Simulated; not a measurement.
# Formation energy of I_O in La₂O₃

I on an O site (I_O) in La₂O₃ (P3̄m1), in a supercell of 90 atoms. The energies are PBEsol results of an electronic-structure code. Formation energies are given with chemical potentials of the pure elements. For O that is the O-rich limit. Other conditions shift all charge states alike, by an amount that depends on the compounds of I too. The solid line is the lowest formation energy, dotted lines continue each charge state, and the slope is the charge.

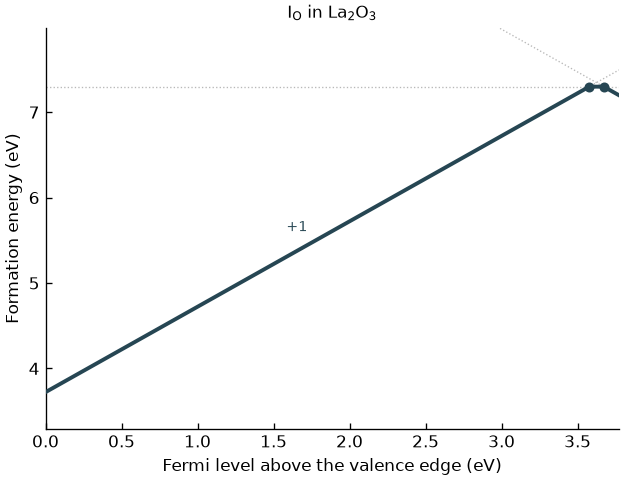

**Which charge state is the lowest with the Fermi level 3.0 eV above the valence edge, and what does the defect cost there?** +1, at 6.72 eV.

**Where is the level ε(+1/0)?** 3.58 eV above the valence edge, which is 0.20 eV below the conduction edge.

**Does it act as a donor or an acceptor when the Fermi level is in the middle of the gap?** As a donor: it is positively charged.

Levels within about 0.2 eV of a band edge can't be told from shallow ones in a cell of 90 atoms. Charge states from +1 to −1 were run. The corrections for finite cell size reach 0.36 eV. The gap of 3.77 eV is that of PBEsol, which is as a rule too small; with a hybrid functional levels can move by an eV or more too. The chemical potential of I is that of the pure element; where a compound with the host's elements holds it more firmly, the true limit is lower, which raises all these energies alike and leaves the levels alone.

Values given without a source come from calculations.

Wall times in the study that this comes from, which may hold more runs than are used here, all on 4 threads of Intel Xeon 6975P-C (Granite Rapids), shared host:

| run | level | formula | atoms | charge | k-mesh | cutoff | runs | wall time |
| --- | --- | --- | --- | --- | --- | --- | --- | --- |
| relaxation of atoms | PBEsol | La36IO53 | 90 | -1 | 1×1×1 | 420 eV | 1 | 1.9 min |
| relaxation of atoms | PBEsol, spin-polarised | La36IO53 | 90 | 0 | 1×1×1 | 420 eV | 1 | 3.9 min |
| relaxation of atoms | PBEsol | La36IO53 | 90 | +1 | 1×1×1 | 420 eV | 1 | 1.9 min |
| relaxation of atoms | PBEsol, spin-polarised | La36IO53 | 90 | -1 | 1×1×1 | 420 eV | 1 | 15 min |
| relaxation of atoms | PBEsol | La2O3 | 90 | 0 | 1×1×1 | 420 eV | 1 | 23 s |
| SCF and bands | PBEsol | La2O3 | 5 | 0 | 8×8×5 | 420 eV | 2 | 2.6 to 2.8 s each |
| SCF, from a saved state | PBEsol | La36IO53 | 90 | -1 | 2×2×2 | 420 eV | 1 | 3.1 min |
| SCF, from a saved state | PBEsol, spin-polarised | La36IO53 | 90 | 0 | 2×2×2 | 420 eV | 3 | 5.1 to 5.2 min each |
| SCF and fields at the nuclei, from a saved state | PBEsol, spin-polarised | La36IO53 | 90 | 0 | 2×2×2 | 420 eV | 1 | 5 min |
| SCF, from a saved state | PBEsol | La36IO53 | 90 | +1 | 2×2×2 | 420 eV | 1 | 3.3 min |
| SCF and fields at the nuclei, from a saved state | PBEsol, spin-polarised | La36IO53 | 90 | -1 | 2×2×2 | 420 eV | 1 | 5 min |
| SCF | PBEsol | La2O3 | 90 | 0 | 2×2×2 | 420 eV | 1 | 53 s |
| place-levels (post-processing) | PBEsol | La36IO53 | 90 | 0 | – | – | 1 | 0.47 s |

Each time is that of one step. Some steps read the files of earlier runs, which need not all be listed here.
